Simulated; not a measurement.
**InHg: a sublattice displacement scan**

Computed with an electronic-structure code (DFT PBE, scalar-relativistic, plane waves, PAW, unless a step's input says otherwise).

**1. The starting structure**

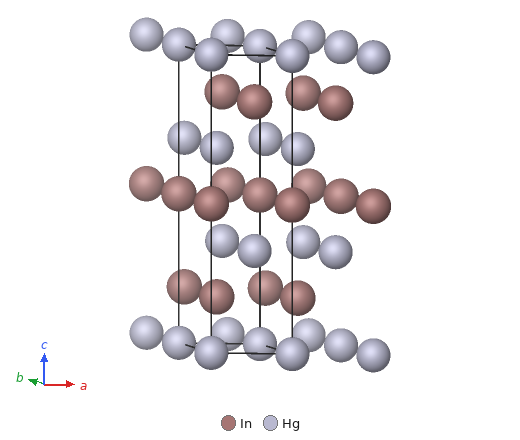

Start, viewed slightly off an axis; indium brown, mercury light grey. 2×2×1 cells are drawn. Atoms on the faces are drawn again on the opposite ones. The cell drawn here is the conventional one, which holds 3 of the cells typed in the input.

Structure file:

```cif
data_structure
_symmetry_space_group_name_H-M 'R-3m:H'
_symmetry_Int_Tables_number 166
_cell_length_a 3.5720
_cell_length_b 3.5720
_cell_length_c 13.1680
_cell_angle_alpha 90.000
_cell_angle_beta 90.000
_cell_angle_gamma 120.000
_cell_volume 145.50
loop_
_atom_site_label
_atom_site_type_symbol
_atom_site_symmetry_multiplicity
_atom_site_Wyckoff_symbol
_atom_site_fract_x
_atom_site_fract_y
_atom_site_fract_z
_atom_site_occupancy
In1 In 3 b 0.66667 0.33333 0.83333 1
Hg1 Hg 3 a 0.00000 0.00000 0.00000 1
```

The cell is taken as given, not relaxed at this level.

**2. The undisturbed cell**

The input, input.yaml:

```yaml
crystal:
  lattice:
    - [1.7860015713, 1.031148488, 4.38933]
    - [-1.7860015713, 1.031148488, 4.38933]
    - [0.0, -2.062296976, 4.38933]
  atoms:
    - { symbol: In, position: [0.5, 0.5, 0.5] }
    - { symbol: Hg, position: [0.0, 0.0, 0.0] }
basis:
  ecutwfc: 420
kpoints:
  mp_grid: { grid: [15, 15, 15] }
hamiltonian:
  xc: pbe
scf:
  occupations: { method: gaussian, width: 0.15 }
output:
  forces: true
  stress: true
  eigenvalues: true
```

Q: Estimate wall time and peak memory on 1 thread of an Arm CPU, shared host.

About 15 s, with a peak of 0.55 GiB.
